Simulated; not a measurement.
# V_N (site 2) in Be3N2 (P6_3/mmc), charge +1, part 2 of 2

Wanted: the geometry of V_N (site 2) at charge +1 in Be3N2 (P6_3/mmc), and the states that it brings. We take a cell of 120 host atoms with 1 N taken out.

Plane-wave PAW DFT, PBEsol and r2SCAN; relaxation and single points of a defect supercell at fixed charge in a uniform background.

So far: The structure; Relaxation, PBEsol.

## Step 3: Single point

Level of this step: plane-wave PAW DFT, PBEsol; single point of a charged defect supercell on the structure relaxed with PBEsol.

The relaxed structure is kept and the sampling changed to a 2×2×2 shifted mesh. This run also reports how far each state near the gap is spread.

The sampling is now a 2×2×2 shifted mesh.

qp1.point/input.yaml reads:

```yaml
crystal:
  checkpoint: "../qp1.relax.run"
  host: checkpoint
total_charge: 1
basis:
  ecutwfc: 420
  xc_grid: 2
hamiltonian:
  xc: pbesol
kpoints:
  mp_grid: { grid: [2, 2, 2], shift: [0.5, 0.5, 0.5] }
scf:
  occupations: { method: fermi_dirac, width: 0.01 }
  max_iter: 100
output:
  forces: true
  eigenvalues: true
  charged_corrections:
    epsilon: [4.54, 4.54, 5.47]
    static_epsilon: [11.71, 11.71, 32.82]
    defect_position: [0.5, 0.666667, 0.75]
  eigenstates: { localisation: true }
  populations: true
  band_densities: [{ bands: [v1, v1] }, { bands: [c1, c1] }]
  write_density: true
  write_potential: true
  volumetric_format: npy
checkpoint:
  read: "../qp1.relax.run"
  write: "../qp1.point.run"
  compress: false
  write_wavefunctions: false
  write_every: 100000
```

Started as:

```sh
> dft run input.yaml --threads 4 --pin off --max-ram 7536MiB --backend cpu --events-out ev --progress --plain --runs-dir out
```

Numbers of over 12 decimals in the logs are rounded to 6 here.

The program printed:

```text
[...]
crystal.checkpoint: the structure is that of <dir>, a `relax` run, at its step 10: its result, under pbesol at a charge of 1 e; 119 atoms read, 0 with a starting moment; crystal.structure_sha256 for this input is
[...]
Crystal: 119 atoms, lattice volume = 812.349 Å³
Basis set: ecut = 420 eV, 15933 PW (Γ), exchange–correlation on 144×144×144 points (8 copies of the dense FFT grid, shifted against one another)
Bands: 308, of which v1, the nominal top of the filled ones, is band 189 counted from 1 (188 counted from 0)
Symmetry: 1 space group operations
[...]
k-points: 4 of 8 (time reversal used)
[...]
Stability of the state it starts from, as read at its close in the unpolarized treatment: not read negative (Ritz values of 1 − χ₀K, real part plus size of imaginary part, from 1.2 to 1.6, by its mixing steps under no symmetry)
[...]
iter 1 solved again at ethr=1.09e-7 eV; its pass at ethr=3.10e-3 eV (dr2=4.12e-4 eV) is discarded
[...]
SCF iter   6: F=-24433.228528 eV  HF=-24433.228528 eV  |F-HF|=8.15e-10  |Δ(HF+E_count)|=   2.98e-9  Δρ=2.96e-7  dr2=1.07e-9  ethr=2.98e-12  ⟨swp⟩=23.0  Hψ=8966  notcnv=0
SCF 1 converged in 6 iterations: F = -24433.228528 eV  dr2 = 1.07e-9
[...]
SCF converged after 6 iterations
Free energy (F): -24433.228528 eV
[...]
Internal energy: -24433.228528 eV  (E = F + TS)
E sigma→0 (E₀):  -24433.228528 eV
Fermi energy:    9.627471 eV
[...]
--- Forces (eV/Å), atoms counted from 1 ---
  atom   1  Be    -0.00031465    -0.00432321    -0.00061403
  atom   2  Be     0.00018708    -0.00478016    -0.00069076
  [... 27 atoms left out ...]
  atom  30  N     -0.01953866    -0.00719498    -0.00128814
  [... 17 atoms left out ...]
  atom  48  Be     0.00496201     0.00615429    -0.00079445
  [... 40 atoms left out ...]
  atom  89  N      0.01364165    -0.00328413    -0.00319899
  [... 4 atoms left out ...]
  atom  94  Be    -0.00037666     0.00841983     0.00350512
  [... 2 atoms left out ...]
  atom  97  Be     0.00033316     0.00107851     0.00079246
  [... 8 atoms left out ...]
  atom 106  Be    -0.00564592     0.00581637    -0.00041270
  atom 107  Be    -0.00008872    -0.00138389    -0.00359408
  [... 2 atoms left out ...]
  atom 110  N     -0.00030102    -0.00376924    -0.00740398
  [... 7 atoms left out ...]
  atom 118  N      0.00622658     0.00259553    -0.00428173
  atom 119  N     -0.01318176    -0.00307582    -0.00296318
  max |Σ_I F_I| component: 1.27e-5 eV/Å
[...]
F Makov-Payne    = n/a  (the rows are of the electrons' constant alone; dft place-levels tells what screens the charge)
[...]
--- Band table (eV) ---
[...]
[... further k-points left out ...]
--- Löwdin populations: 119 sites ---
  site symbol       q [e]
     0     Be      0.5198
     1     Be      0.5198
  [... 27 atoms left out ...]
    29      N      6.8710
  [... 17 atoms left out ...]
    47     Be      0.6992
  [... 40 atoms left out ...]
    88      N      6.8707
  [... 4 atoms left out ...]
    93     Be      0.6708
  [... 2 atoms left out ...]
    96     Be      0.6666
  [... 8 atoms left out ...]
   105     Be      0.6990
   106     Be      0.6928
  [... 2 atoms left out ...]
   109      N      6.7799
  [... 7 atoms left out ...]
   117      N      6.8710
   118      N      6.8706
  spilling = 0.050188 (of n_electrons = 378.000000)
--- Band densities, each state counted as filled ---
  window                                       electrons  max residual (eV)  cut levels
  bands: [v1, v1]                               2.000000             1.1e-9           0
  bands: [c1, c1]                               2.000000             7.8e-6           0
```

The job ended after 2 min (4 threads of Arm Neoverse V2, shared host; peak memory 4.6 GiB; 7.7 min of CPU time).

Under PBEsol at a 2×2×2 shifted mesh the largest force component on this structure is 0.03 eV/Å.

States next to the filling edge at the first k-point, on the run's own zero (eigenstates.tsv). The participation number counts the atoms that a state is spread over, of 119; bands count from 0.

```csv
spin,band,energy (eV),occupation,participation,largest share on,share
both,183,7.183,2.00,56.9,N28,0.04
both,184,7.222,2.00,50.4,N25,0.05
both,185,7.282,2.00,61.6,N115,0.04
both,186,7.301,2.00,54.6,N115,0.04
both,187,7.562,2.00,56.2,N25,0.04
both,188,7.930,2.00,18.4,Be48,0.10
both,189,11.367,0.00,16.0,Be97,0.16
both,190,12.209,0.00,83.7,Be48,0.02
both,191,12.213,0.00,107.7,Be73,0.01
both,192,12.302,0.00,78.4,Be107,0.04
both,193,12.702,0.00,57.8,Be107,0.07
```

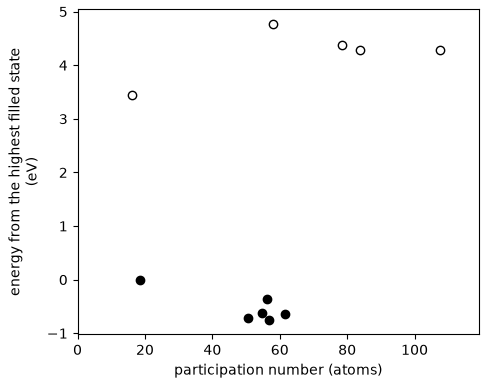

States next to the filling edge at the first k-point: energy against spread. Filled marks are occupied, open marks empty.

Under PBEsol at the first k-point of a 2×2×2 shifted mesh, the highest filled state is spread over 18 of 119 atoms, and the lowest empty one, 3.44 eV above it, is spread over 16 of 119 atoms.

Valence electrons by atom (Löwdin), nearest atoms first, with the excess over far atoms of the same element, which can also hold differences between inequivalent host sites (the log counts sites from 0):

```csv
atom,distance from the centre (Å),electrons,excess
Be106,1.62,0.699,0.179
Be48,1.63,0.699,0.180
Be107,1.63,0.693,0.173
Be94,1.79,0.671,0.151
Be97,1.79,0.667,0.147
N118,2.80,6.871,0.043
N119,2.80,6.871,0.043
N110,2.81,6.780,-0.048
```

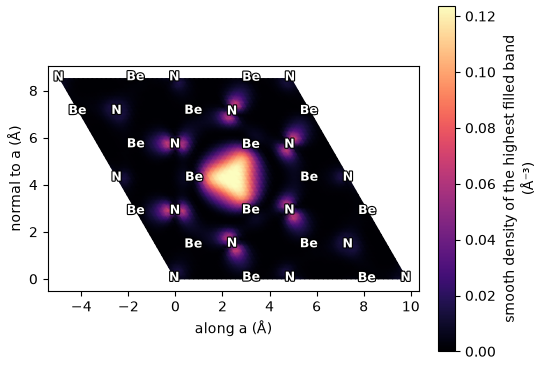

Smooth density of the highest filled band in the ab plane at fractional z = 0.750, through the centre, with atoms of Be and N within 0.45 Å of it.

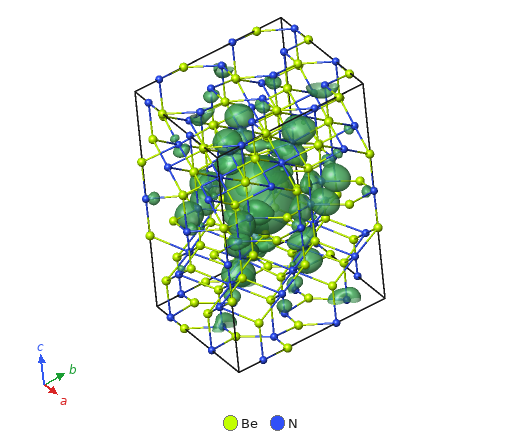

Surface of smooth density of the highest filled band = 0.008 Å⁻³, which holds about 70 % of the integral of its size.

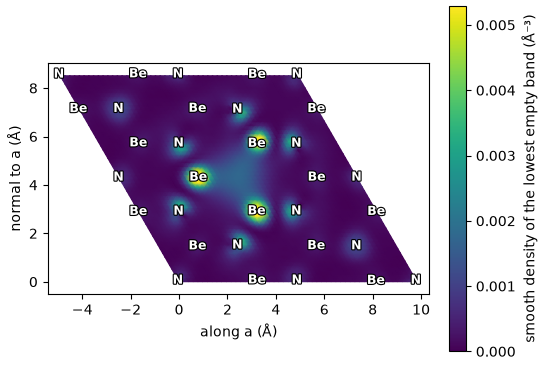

Smooth density of the lowest empty band in the ab plane at fractional z = 0.750, through the centre, with atoms of Be and N within 0.45 Å of it.

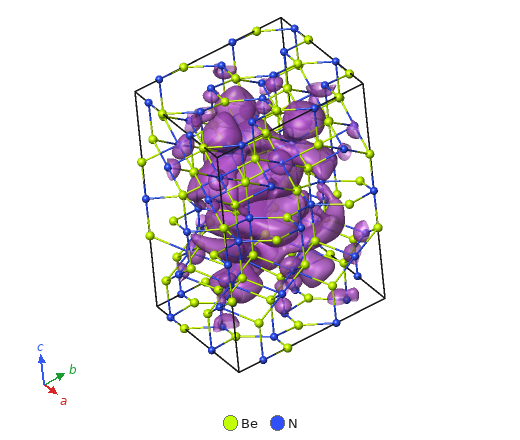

Surface of smooth density of the lowest empty band = 0.0037 Å⁻³, which holds about 70 % of the integral of its size.

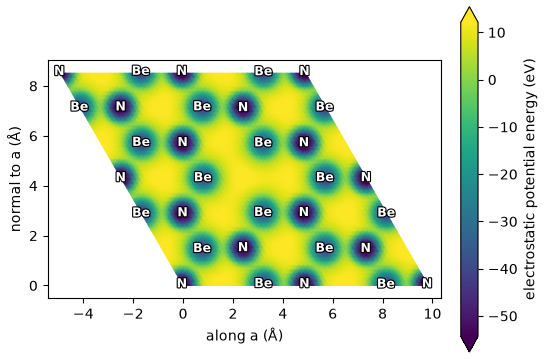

Electrostatic potential energy in the ab plane at fractional z = 0.750, through the centre, with atoms of Be and N within 0.45 Å of it. With pseudopotentials it is smooth inside the atoms' cores, unlike the true potential.

## Step 4: Single point, r2SCAN

r2SCAN on the same structure is run to see how far the result rests on the functional, though not on the errors that semilocal functionals share; the sampling changes too, to one point at (¼, ¼, ¼), so differences hold both changes. This run also reports how far each state near the gap is spread.

The sampling is now one point at (¼, ¼, ¼).

qp1.r2scan/input.yaml, as its differences from qp1.point/input.yaml of step 3:

```diff
@@ -5,8 +5,8 @@
 basis:
-  ecutwfc: 420
+  ecutwfc: 500
   xc_grid: 2
 hamiltonian:
-  xc: pbesol
+  xc: r2scan
 kpoints:
-  mp_grid: { grid: [2, 2, 2], shift: [0.5, 0.5, 0.5] }
+  mp_grid: { grid: [1, 1, 1], shift: [0.25, 0.25, 0.25] }
 scf:
@@ -27,5 +27,5 @@
   volumetric_format: npy
+  elf: true
 checkpoint:
-  read: "../qp1.relax.run"
-  write: "../qp1.point.run"
+  write: "../qp1.r2scan.run"
   compress: false
```

The program printed:

```text
[...]
Crystal: 119 atoms, lattice volume = 812.349 Å³
Basis set: ecut = 500 eV, 20549 PW (Γ), exchange–correlation on 144×144×144 points (8 copies of the dense FFT grid, shifted against one another)
Bands: 308, of which v1, the nominal top of the filled ones, is band 189 counted from 1 (188 counted from 0)
Symmetry: 1 space group operations
[...]
k-points: 1
[...]
SCF iter   1: F=—  HF=-24946.521087 eV  |F-HF|=—  |Δ(HF+E_count)|=         —  Δρ=1.15e-2  dr2=1.23e0  dr2_τ=1.01e1  ethr=1.77e-3  ⟨swp⟩=7.0  Hψ=1751  notcnv=0  defer=91
[...]
SCF iter   8: F=-24953.731481 eV  HF=-24953.731481 eV  |F-HF|=3.92e-8  |Δ(HF+E_count)|=   2.19e-7  Δρ=3.34e-6  dr2=8.14e-8  dr2_τ=1.26e-8  ethr=2.65e-11  ⟨swp⟩=27.0  Hψ=3007  notcnv=0
SCF 1 converged in 8 iterations: F = -24953.731481 eV  dr2 = 8.14e-8
[...]
SCF converged after 8 iterations
Free energy (F): -24953.731481 eV
[...]
atom 118  N      0.01551062     0.01637104    -0.00822426
  atom 119  N      0.02291335     0.00425623     0.00526137
  max |Σ_I F_I| component: 3.91e-3 eV/Å
[...]
--- Band table (eV) ---
[...]
--- Löwdin populations: 119 sites ---
  site symbol       q [e]
     0     Be      0.5035
     1     Be      0.5035
[...]
29      N      6.9210
[...]
47     Be      0.6892
[...]
88      N      6.9206
[...]
93     Be      0.6606
  [... 2 atoms left out ...]
    96     Be      0.6558
  [... 8 atoms left out ...]
   105     Be      0.6889
   106     Be      0.6813
  [... 2 atoms left out ...]
   109      N      6.8332
  [... 7 atoms left out ...]
   117      N      6.9209
   118      N      6.9206
  spilling = 0.046790 (of n_electrons = 378.000000)
--- Band densities, each state counted as filled ---
  window                                       electrons  max residual (eV)  cut levels
  bands: [v1, v1]                               2.000000             2.1e-9           0
  bands: [c1, c1]                               2.000000             6.3e-5           0
[key lines of the parts left out:]
Fermi energy:    9.815156 eV
```

The job ended after 45 s (4 threads; peak memory 2 GiB).

Under r2SCAN at one point at (¼, ¼, ¼) the largest force component on this structure is 0.13 eV/Å, so it isn't at rest in these settings.

Under r2SCAN at one point at (¼, ¼, ¼), the highest filled state is spread over 18 of 119 atoms, and the lowest empty one, 3.92 eV above it, is spread over 13 of 119 atoms.

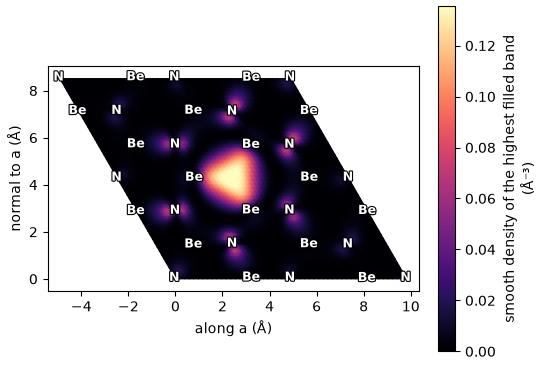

Smooth density of the highest filled band in the ab plane at fractional z = 0.750, through the centre, with atoms of Be and N within 0.45 Å of it.

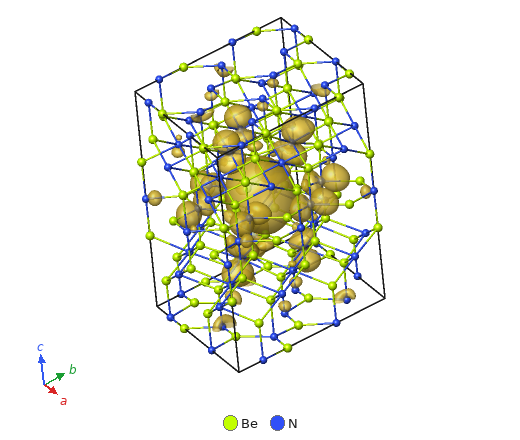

Surface of smooth density of the highest filled band = 0.0096 Å⁻³, which holds about 70 % of the integral of its size.

From the caveats of place-levels on the PBEsol run of this state at a 2×2×2 shifted mesh, each cut to its opening words:

- charge +1: it parts from the run at its places by a charge that spreads by about 2.3 Å along one vector (1.7 Å or more is wide), by its potential at epsilon [4.54, 4.54, [...]
- charge +1: its displacements don't fall off away from the defect: farther atoms stand 0.041 Å off the host's places

## Step 5: Summary of results

```json
{
 "charge": "+1",
 "total moment": "none, the run has no spin polarisation",
 "energy gained in the first finished relaxation of this state as set up": "3.13 eV, from the randomly displaced start",
 "largest displacement from the ideal sites (PBEsol)": "0.23 Å",
 "atoms nearest to the centre (PBEsol)": "Be 1.62, Be 1.63, Be 1.63, Be 1.79, Be 1.79, N 2.80, N 2.80, N 2.81, N 2.81, N 2.81, N 2.81, N 2.81, N 2.83, N 2.83 Å",
 "highest filled state at the first k-point (PBEsol, 2×2×2 shifted mesh)": "spread over 18 of 119 atoms",
 "lowest empty state at the first k-point (PBEsol, 2×2×2 shifted mesh)": "3.44 eV above it, spread over 16 of 119 atoms",
 "highest filled state at the first k-point (r2SCAN, one point at (¼, ¼, ¼))": "spread over 18 of 119 atoms",
 "lowest empty state at the first k-point (r2SCAN, one point at (¼, ¼, ¼))": "3.92 eV above it, spread over 13 of 119 atoms"
}
```

In words: At charge +1 the cell relaxes by 3.13 eV from its start (a figure that depends in part on that start) in its first finished relaxation; after the last one (PBEsol) atoms stand up to 0.23 Å from the ideal sites; at the first k-point (PBEsol, 2×2×2 shifted mesh) the highest filled state is spread over 18 of 119 atoms and the lowest empty one lies 3.44 eV above it. place-levels (PBEsol) holds charge +1 at 0 μB, and puts (+2/+1) at 0.22 eV and (+1/0) at 2.84 eV above the valence top, with a gap of 3.25 eV. The energy fell by 3.126 eV from the randomly displaced start; against the sites as typed, Be107 ends farthest off, by 0.23 Å, once the mean shift is taken out. Against a neutral run at the same places, place-levels reads the difference in charge as wide (2.35 Å where it is widest against the cell, wide from 1.68 Å); the carrier so read can be that of either run. What this leaves open (PBEsol results): PBEsol makes the gap too small and tends to spread out bound carriers.

[Logs are printed without paths, hosts, clocks, repeated set-up lines and the standing remarks that a program may print on its own settings, such as how far it seeks lower states.]

[Hosts, paths, dates, database ids (printed as entryN), source tags and the programs' standing remarks are cut or masked in the printed files.]

[A defect's name tells the site on which it was built; relaxed atoms can leave that site.]

[For some hosts the program warned that the k-mesh of the response run may be too coarse for force constants and the static dielectric constant; such warnings are not shown here.]
